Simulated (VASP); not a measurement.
## GaP with r2SCAN + rVV10: from relaxation to properties

How well does r2SCAN + rVV10 reproduce what experiment finds for GaP? The cell is relaxed first, and properties follow on it. The steps: full relaxation (r2SCAN + rVV10), second relaxation, density, ELF and potential (r2SCAN + rVV10), bands along the symmetry lines (r2SCAN + rVV10), density of states (r2SCAN + rVV10), volume scan with r2SCAN + rVV10, fit for r2SCAN + rVV10, independent-particle dielectric function (r2SCAN + rVV10), band structure (r2SCAN + rVV10 + SOC), band structure (HSE06), band structure (TB-mBJ) and total energy, forces and stress (r2SCAN + rVV10), changed input. The start is a cell from a database of measured crystal structures.

Program: VASP 6.6.1. Level of theory: r2SCAN with rVV10; plane waves and PAW (Ga_d, P), in the first sound run; inputs show where later runs differ. Results are calculated unless marked as measured.

The experiments to compare with:

For GaP, zinc blende (single-crystal wafer fragment in neon medium), “Phosphorous dimerization in GaP at high pressure” (2017, arxiv:1709.06667) gives, by single-crystal XRD in diamond anvil cell: bulk modulus (zero-pressure bulk modulus, 3rd-order Birch-Murnaghan fit with K' …) 87.5 ± 0.6 GPa [Equation-of-state fit to 14 points with K' fixed at the literature value 4.5].

### 1. Starting point

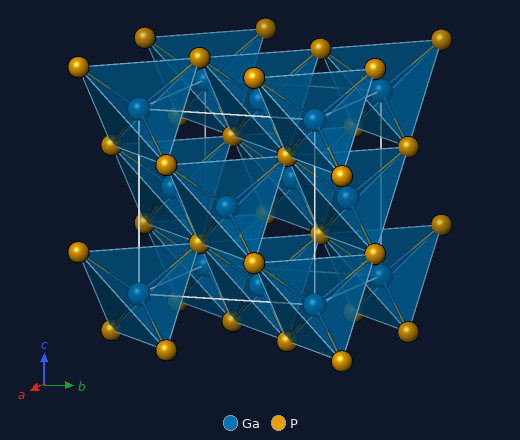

Start, viewed slightly off an axis; gallium blue, phosphorus orange. This picture shows the conventional cell, with its axes. Some periodic images of atoms are drawn too.

### 2. Full relaxation (r2SCAN + rVV10)

Properties are meant for the cell that this level of theory prefers, so cell and atoms are relaxed first (ISIF = 3) until forces and stress are small; EDIFFG sets the threshold. r2SCAN adds the kinetic-energy density, costs more than a GGA and is run with LASPH. LUSE_VDW switches on a nonlocal correlation term for dispersion.

Contents of INCAR:

```
SYSTEM = GaP
PREC = Accurate
ENCUT = 400
EDIFF = 1E-06
NELM = 100
ISMEAR = 0
SIGMA = 0.05
LREAL = .FALSE.
ALGO = Normal
METAGGA = R2SCAN
LUSE_VDW = .TRUE.
IVDW_NL = 2
BPARAM = 11.95
CPARAM = 0.0093
LASPH = .TRUE.
NBANDS = 15
LORBIT = 11
LWAVE = .FALSE.
LCHARG = .FALSE.
KPAR = 2
IBRION = 2
NSW = 60
ISIF = 3
EDIFFG = -0.01
```

Contents of POSCAR:

```
GaP
1.0
    0.0000000000      2.7252500000      2.7252500000
    2.7252500000      0.0000000000      2.7252500000
    2.7252500000      2.7252500000      0.0000000000
Ga P
1 1
Direct
    0.0000000000      0.0000000000      0.0000000000
    0.2500000000      0.2500000000      0.2500000000
```

Contents of KPOINTS:

```
Automatic mesh
0
Gamma
7 7 7
0 0 0
```

PAW data sets: Ga_d and P (PBE family, release 64).

Launch:

```bash
$ mpirun -np 2 vasp_std
```

The program printed:

```text
[banner, memory and clock lines left out]
running    2 mpi-ranks, on    1 nodes
 distrk:  each k-point on    1 cores,    2 groups
 distr:  one band on    1 cores,    1 groups

 POSCAR found type information on POSCAR GaP
 POSCAR found :  2 types and       2 ions
|                                                                             |
|               ----> ADVICE to this user running VASP <----                  |
|                                                                             |
|     You have switched on vdW-DFT.                                           |
|     This routine was written and supplied by Jiri Klimes. We recommend      |
|     that you carefully read and cite the following publications:            |
|       J. Klimes, D.R. Bowler, A. Michelides                                 |
|          J. Phys.: Cond Matt. 22 022201 (2010)                              |
|       J. Klimes, D.R. Bowler, A. Michelides                                 |
|          Phys. Rev. B. 83, 195131 (2011)                                    |
|     and references therein.                                                 |
|                                                                             |

|                                                                             |
|               ----> ADVICE to this user running VASP <----                  |
|                                                                             |
|     You enforced a specific xc type in the INCAR file but a different       |
|     [... a line on the potential file left out ...]
|     I HOPE YOU KNOW WHAT YOU ARE DOING!                                     |
|                                                                             |

 LDA part: xc-table for (None), standard interpolation
 POSCAR, INCAR and KPOINTS ok, starting setup
 FFT: planning ... GRIDC
 FFT: planning ... GRID_SOFT
 FFT: planning ... GRID
 WAVECAR not read
 entering main loop
       N       E                     dE             d eps       ncg     rms          rms(c)
Total rVV10 correction in eV:      0.4904698    20.1367708
Total rVV10 correction in eV:      0.4904698    20.1367708
DAV:   1     0.618822334180E+02    0.61882E+02   -0.81072E+03   616   0.150E+03
DAV:   2    -0.171571771108E+02   -0.79039E+02   -0.75155E+02   656   0.297E+02
DAV:   3    -0.231179218951E+02   -0.59607E+01   -0.59370E+01   747   0.662E+01
DAV:   4    -0.232246644048E+02   -0.10674E+00   -0.10671E+00   709   0.955E+00
DAV:   5    -0.232264655048E+02   -0.18011E-02   -0.18010E-02   804   0.110E+00    0.483E+00
Total rVV10 correction in eV:      0.4972971    20.1367724
Total rVV10 correction in eV:      0.4972971    20.1367724
DAV:   6    -0.209496824750E+02    0.22768E+01   -0.60669E-01   779   0.155E+01    0.311E+00
Total rVV10 correction in eV:      0.5077127    20.1367724
Total rVV10 correction in eV:      0.5077127    20.1367724
DAV:   7    -0.209394039231E+02    0.10279E-01   -0.21078E-01   733   0.387E+00    0.165E+00
Total rVV10 correction in eV:      0.5116536    20.1367724
Total rVV10 correction in eV:      0.5116536    20.1367724
DAV:   8    -0.209431203261E+02   -0.37164E-02   -0.96448E-03   684   0.802E-01    0.698E-01
Total rVV10 correction in eV:      0.5135667    20.1367724
Total rVV10 correction in eV:      0.5135667    20.1367724
DAV:   9    -0.209432162293E+02   -0.95903E-04   -0.19639E-03   712   0.442E-01    0.742E-02
Total rVV10 correction in eV:      0.5134943    20.1367724
Total rVV10 correction in eV:      0.5134943    20.1367724
DAV:  10    -0.209432011233E+02    0.15106E-04   -0.13881E-04   712   0.922E-02    0.368E-02
Total rVV10 correction in eV:      0.5137626    20.1367724
Total rVV10 correction in eV:      0.5137626    20.1367724
DAV:  11    -0.209431946165E+02    0.65068E-05   -0.14763E-05   720   0.388E-02    0.512E-03
Total rVV10 correction in eV:      0.5138034    20.1367724
Total rVV10 correction in eV:      0.5138034    20.1367724
DAV:  12    -0.209431921300E+02    0.24865E-05   -0.14156E-06   605   0.105E-02    0.252E-03
Total rVV10 correction in eV:      0.5138068    20.1367724
Total rVV10 correction in eV:      0.5138068    20.1367724
DAV:  13    -0.209431924458E+02   -0.31586E-06   -0.27504E-07   398   0.745E-03
Total rVV10 correction in eV:      0.5138037    20.1367724
Total rVV10 correction in eV:      0.5138037    20.1367724
Total rVV10 correction in eV:      0.5138071    20.1367724
Total rVV10 correction in eV:      0.5138071    20.1367724
   1 F= -.20943192E+02 E0= -.20943192E+02  d E =-.209432E+02
 curvature:   0.00 expect dE= 0.000E+00 dE for cont linesearch  0.000E+00
 trial: gam= 0.00000 g(F)=  0.185E-43 g(S)=  0.449E-02 ort = 0.000E+00 (trialstep = 0.100E+01)
 search vector abs. value=  0.449E-02
 bond charge predicted
       N       E                     dE             d eps       ncg     rms          rms(c)
Total rVV10 correction in eV:      0.5141388    20.1367724
Total rVV10 correction in eV:      0.5141388    20.1367724
DAV:   1    -0.209919318899E+02   -0.48740E-01   -0.55932E-01   740   0.147E+01    0.132E+00
Total rVV10 correction in eV:      0.5121761    20.1367717
Total rVV10 correction in eV:      0.5121761    20.1367717
DAV:   2    -0.209546266062E+02    0.37305E-01   -0.57591E-02   747   0.614E+00    0.610E-01
Total rVV10 correction in eV:      0.5107817    20.1367717
Total rVV10 correction in eV:      0.5107817    20.1367717
DAV:   3    -0.209450521518E+02    0.95745E-02   -0.88629E-03   768   0.218E+00    0.136E-01
Total rVV10 correction in eV:      0.5104642    20.1367717
Total rVV10 correction in eV:      0.5104642    20.1367717
DAV:   4    -0.209440843770E+02    0.96777E-03   -0.13947E-03   729   0.522E-01    0.355E-02
Total rVV10 correction in eV:      0.5104651    20.1367717
Total rVV10 correction in eV:      0.5104651    20.1367717
DAV:   5    -0.209440512483E+02    0.33129E-04   -0.47626E-05   814   0.750E-02    0.312E-02
Total rVV10 correction in eV:      0.5104372    20.1367717
Total rVV10 correction in eV:      0.5104372    20.1367717
DAV:   6    -0.209440277303E+02    0.23518E-04   -0.17569E-05   833   0.544E-02    0.864E-03
Total rVV10 correction in eV:      0.5104151    20.1367717
Total rVV10 correction in eV:      0.5104151    20.1367717
DAV:   7    -0.209440297262E+02   -0.19959E-05   -0.40498E-06   684   0.142E-02    0.104E-02
Total rVV10 correction in eV:      0.5104109    20.1367717
Total rVV10 correction in eV:      0.5104109    20.1367717
DAV:   8    -0.209440274321E+02    0.22941E-05   -0.26027E-07   342   0.500E-03    0.449E-03
Total rVV10 correction in eV:      0.5104128    20.1367717
Total rVV10 correction in eV:      0.5104128    20.1367717
DAV:   9    -0.209440264703E+02    0.96173E-06   -0.15866E-07   335   0.304E-03
Total rVV10 correction in eV:      0.5104134    20.1367717
Total rVV10 correction in eV:      0.5104134    20.1367717
Total rVV10 correction in eV:      0.5104126    20.1367717
Total rVV10 correction in eV:      0.5104126    20.1367717
   2 F= -.20944026E+02 E0= -.20944026E+02  d E =-.834025E-03
[...]
3 F= -.20944591E+02 E0= -.20944591E+02  d E =-.139886E-02
[...]
4 F= -.20944514E+02 E0= -.20944514E+02  d E =-.132107E-02
[...]
5 F= -.20944565E+02 E0= -.20944565E+02  d E =-.137226E-02
[...]
6 F= -.20944581E+02 E0= -.20944581E+02  d E =-.138847E-02
 curvature:  -0.16 expect dE=-0.593E-05 dE for cont linesearch -0.593E-05
 ZBRENT: bisectioning
 opt :   0.6447  next Energy=   -20.944591 (dE=-0.140E-02)
 bond charge predicted
       N       E                     dE             d eps       ncg     rms          rms(c)
Total rVV10 correction in eV:      0.5115168    20.1367720
Total rVV10 correction in eV:      0.5115168    20.1367720
DAV:   1    -0.209446309984E+02   -0.49482E-04   -0.43481E-04   740   0.420E-01    0.363E-02
Total rVV10 correction in eV:      0.5115708    20.1367720
Total rVV10 correction in eV:      0.5115708    20.1367720
DAV:   2    -0.209446001482E+02    0.30850E-04   -0.42113E-05   747   0.153E-01    0.171E-02
Total rVV10 correction in eV:      0.5116114    20.1367720
Total rVV10 correction in eV:      0.5116114    20.1367720
DAV:   3    -0.209445908416E+02    0.93066E-05   -0.75405E-06   747   0.626E-02    0.367E-03
Total rVV10 correction in eV:      0.5116199    20.1367720
Total rVV10 correction in eV:      0.5116199    20.1367720
DAV:   4    -0.209445903552E+02    0.48638E-06   -0.11217E-06   440   0.167E-02
Total rVV10 correction in eV:      0.5116205    20.1367720
Total rVV10 correction in eV:      0.5116205    20.1367720
Total rVV10 correction in eV:      0.5116204    20.1367720
Total rVV10 correction in eV:      0.5116204    20.1367720
   7 F= -.20944590E+02 E0= -.20944590E+02  d E =-.139791E-02
 curvature:  -0.28 expect dE=-0.302E-05 dE for cont linesearch -0.302E-05
 trial: gam= 0.00000 g(F)=  0.291E-45 g(S)=  0.109E-04 ort =-0.221E-03 (trialstep = 0.929E+00)
 search vector abs. value=  0.109E-04
 reached required accuracy - stopping structural energy minimisation
```

Wall time 5.2 min (2 MPI ranks of Intel Xeon Platinum 8488C (Sapphire Rapids), shared host); peak memory 0.5 GiB; 10 min of CPU time.

The logs omit lines about the potential files and the build; timing stands in the text.

Parts of OUTCAR (step 2):

```text
ion  position               nearest neighbor table
   1  0.000  0.000  0.000-   2 2.36   2 2.36   2 2.36   2 2.36
   2  0.250  0.250  0.250-   1 2.36   1 2.36   1 2.36   1 2.36

  LATTYP: Found a face centered cubic cell.
 ALAT       =     5.4505000000

 Subroutine GETGRP returns: Found 24 space group operations
 (whereof 24 operations were pure point group operations)

The static configuration has the point symmetry T_d .

 Found     20 irreducible k-points:

   k-points           NKPTS =     20   k-points in BZ     NKDIM =     20   number of bands    NBANDS=     15

   dimension x,y,z NGX =    28 NGY =   28 NGZ =   28
   dimension x,y,z NGXF=    56 NGYF=   56 NGZF=   56

   ENCUT  =  400.0 eV  29.40 Ry    5.42 a.u.   6.29  6.29  6.29*2*pi/ulx,y,z

   NELECT =      18.0000    total number of electrons

 k-points in reciprocal lattice and weights: Automatic mesh
   0.00000000  0.00000000  0.00000000       0.003
   0.14285714  0.00000000  0.00000000       0.023
   0.28571429  0.00000000  0.00000000       0.023
   0.42857143  0.00000000  0.00000000       0.023
   0.14285714  0.14285714  0.00000000       0.017
   0.28571429  0.14285714  0.00000000       0.070
   0.42857143  0.14285714  0.00000000       0.070
  -0.42857143  0.14285714  0.00000000       0.070
  -0.28571429  0.14285714  0.00000000       0.070
[...]
-0.42857143  0.42857143  0.14285714       0.070
  -0.28571429  0.42857143  0.14285714       0.070

 average (electrostatic) potential at core
       1 -70.0626       2 -86.3541

 E-fermi :   4.8260

 k-point     1 :       0.0000    0.0000    0.0000
  band No.  band energies     occupation
    ...
      5     -10.3011      2.00000
      6      -8.5466      2.00000
      7       4.5768      2.00000
      8       4.5768      2.00000
      9       4.5768      2.00000
     10       7.0045      0.00000
     11       8.7494      0.00000
     12       8.7495      0.00000
     13       8.7495      0.00000
     14      14.0044      0.00000
    ...

 k-point     2 :       0.1429    0.0000    0.0000
  band No.  band energies     occupation
    ...
      5     -10.3012      2.00000
      6      -8.2637      2.00000
      7       2.6027      2.00000
      8       4.2708      2.00000
      9       4.2708      2.00000
     10       7.4918      0.00000
     11       9.2130      0.00000
     12       9.2131      0.00000
     13       9.7042      0.00000
     14      14.1075      0.00000
    ...

 k-point     3 :       0.2857    0.0000    0.0000
  band No.  band energies     occupation
    ...
      5     -10.2991      2.00000
      6      -7.4836      2.00000
      7      -0.0611      2.00000
      8       3.7525      2.00000
      9       3.7525      2.00000
     10       7.0132      0.00000
     11       9.7119      0.00000
     12       9.7119      0.00000
     13      12.0868      0.00000
     14      14.2595      0.00000
    ...

  Total        0.0122650      0.0122650      0.0122650      0.0000000      0.0000000     -0.0000000
  in kB        0.4911162      0.4911162      0.4911162      0.0000000      0.0000000     -0.0000000
  external PRESSURE =       0.4911162 kB  Pullay stress =       0.0000000 kB

  energy-cutoff  :      400.00
  volume of cell :       40.01
      direct lattice vectors                 reciprocal lattice vectors
     0.000000000  2.714694554  2.714694554    -0.184182784  0.184182784  0.184182784
     2.714694554  0.000000000  2.714694554     0.184182784 -0.184182784  0.184182784
     2.714694554  2.714694554  0.000000000     0.184182784  0.184182784 -0.184182784

 POSITION                                       TOTAL-FORCE (eV/Angst)
 -----------------------------------------------------------------------------------
      0.00000      0.00000      0.00000         0.000000      0.000000      0.000000
      1.35735      1.35735      1.35735        -0.000000     -0.000000     -0.000000
 -----------------------------------------------------------------------------------
    total drift:                               -0.000002     -0.000002     -0.000002

  FREE ENERGIE OF THE ION-ELECTRON SYSTEM (eV)
  ---------------------------------------------------
  free  energy   TOTEN  =       -20.9445903552 eV

  energy  without entropy=      -20.9445903552  energy(sigma->0) =      -20.94459036

 reached required accuracy - stopping structural energy minimisation

 total charge
# of ion       s       p       d       tot
------------------------------------------
    1        0.831   0.859  10.020  11.710
    2        1.007   1.545   0.000   2.553
--------------------------------------------------
tot          1.838   2.405  10.020  14.263

[... 3 further parts left out ...]
```

CONTCAR:

```
GaP
   1.00000000000000
     0.0000000000000000    2.7146945537417224    2.7146945537417224
     2.7146945537417224    0.0000000000000000    2.7146945537417224
     2.7146945537417224    2.7146945537417224    0.0000000000000000
  Ga              P
     1     1
Direct
     0.0000000000000000    0.0000000000000000    0.0000000000000000
     0.2500000000000000    0.2500000000000000    0.2500000000000000
```

The gap is read on the k-mesh alone, so it is an upper bound where the band edges lie off the mesh. The PAW data sets were made with PBE, which is usual practice but a small mismatch for other functionals. The run keeps the 24 symmetry operations of its start, so it cannot find a distortion of lower symmetry.

The steps of the relaxation:

```tsv
step	energy less that of the first step (eV)	largest force (eV/Å)	pressure (GPa)	volume (Å³)
1	0.0000	0.0000	-0.99	40.48
2	-0.0008	0.0000	0.68	39.76
3	-0.0014	0.0000	-0.41	40.03
4	-0.0013	0.0000	0.28	39.93
5	-0.0014	0.0000	0.11	39.97
6	-0.0014	0.0000	0.09	39.99
7	-0.0014	0.0000	0.05	40.01
```

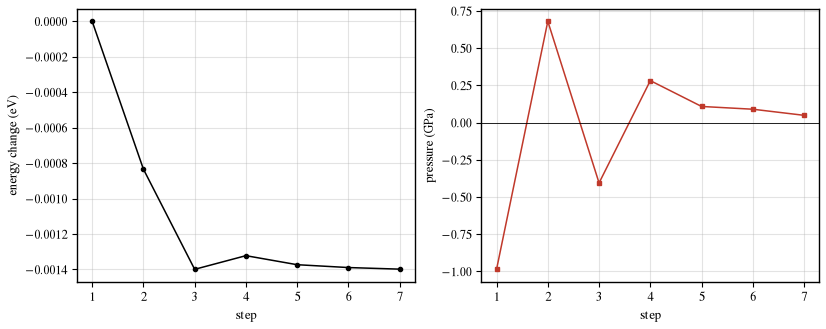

Energy and pressure along the relaxation.

```tsv
conventional cell, symmetrised	before	after	change
a (Å)	5.451	5.429	-0.4 %
b (Å)	5.451	5.429	-0.4 %
c (Å)	5.451	5.429	-0.4 %
volume (Å³/atom)	20.24	20.01	-1.2 %
```

Final coordinates:

```xyz
2
Lattice="0.0000 2.7147 2.7147 2.7147 0.0000 2.7147 2.7147 2.7147 0.0000" Properties=species:S:1:pos:R:3 pbc="T T T"
Ga    0.0000    0.0000    0.0000
P     1.3573    1.3573    1.3573
```

Numbers from this step:

| Quantity | Value |
| --- | --- |
| electrons | 18 |
| bands | 15 |
| irreducible k-points | 20 |
| symmetry operations | 24 |
| free energy (TOTEN) | -20.94 eV |
| Fermi energy | 4.826 eV |
| pressure | 0.04911 GPa |
| metallic | no |
| valence top at k | 0, 0, 0 |
| conduction bottom at k | 0.4286, 0.4286, 0 |
| least direct gap at k | 0, 0, 0 |
| SCF cycles over all ionic steps | 47 |
| gap on the k-mesh | 1.782 eV |
| least direct gap on the k-mesh | 2.428 eV |

It ends with forces that vanish by symmetry and a pressure of 0.05 GPa. The volume lies -1.2 % from that of the database's start, which holds the thermal and zero-point expansion of its experiment.

[end of part 1 of 7]

[Lines on the potential files, build, host, timing and source positions are cut from VASP's logs without a mark.]

[Logs are printed without paths, hosts, clocks, repeated set-up lines and the standing remarks that a program may print on its own settings, such as how far it seeks lower states.]

[Hosts, paths, dates, database ids (printed as entryN), source tags and the programs' standing remarks are cut or masked in the printed files.]

[A measured line is paired with the nearest computed mode of its activity, which favours agreement.]

[In band tables of VASP the shares of atoms and orbitals are scaled to a sum of 1 inside the atoms' spheres.]
